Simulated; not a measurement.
# Ti₃Sn: a superstructure and its bands

Ti₃Sn in the hexagonal space group P6₃/mmc; a = 5.912 Å and c = 4.756 Å. The primitive cell is four times as large as that of a simpler lattice with two atoms a cell, if the elements that take turns on its sites are counted as one. Each dot is a state; its area is the share of a small-cell state that it holds at that k. Taken from an r²SCAN calculation by the program (a plane-wave cutoff of 500 eV and 6 × 6 × 8 k-points). Zero is the Fermi level. Labels are those of the small cell's zone, taken as ideal.

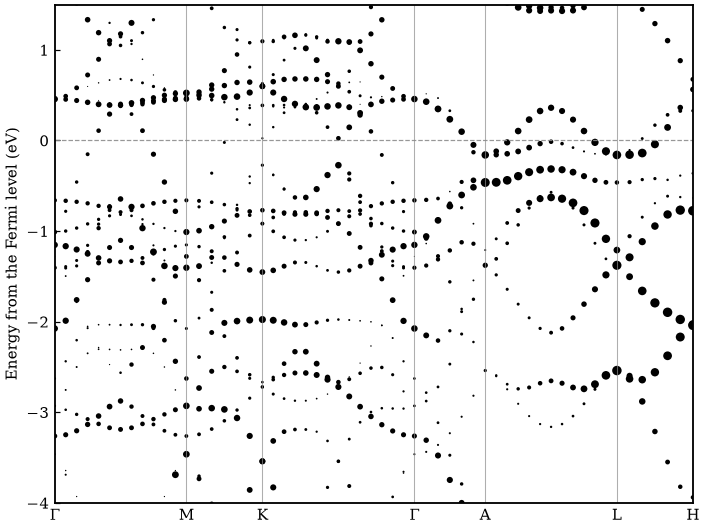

Levels that hold at least 0.8 of a state, those at one energy counted together, carry 23 % of the filled weight down to −4.0 eV, fragments under one half 55 %. So most of the filled weight in this range is shared among several levels. Deeper bands aren't counted, and may be mixed less or more.

Spin–orbit coupling is left out; with Sn it would split and shift some states.

Cost of the run (SCF, states at listed k-points, bands and DOS, r2SCAN, Ti3Sn, 8 atoms, k-mesh 6×6×8, cutoff 500 eV, dense mesh 12×12×10): 39 s of wall time on 4 threads of Arm Neoverse V2, shared host.
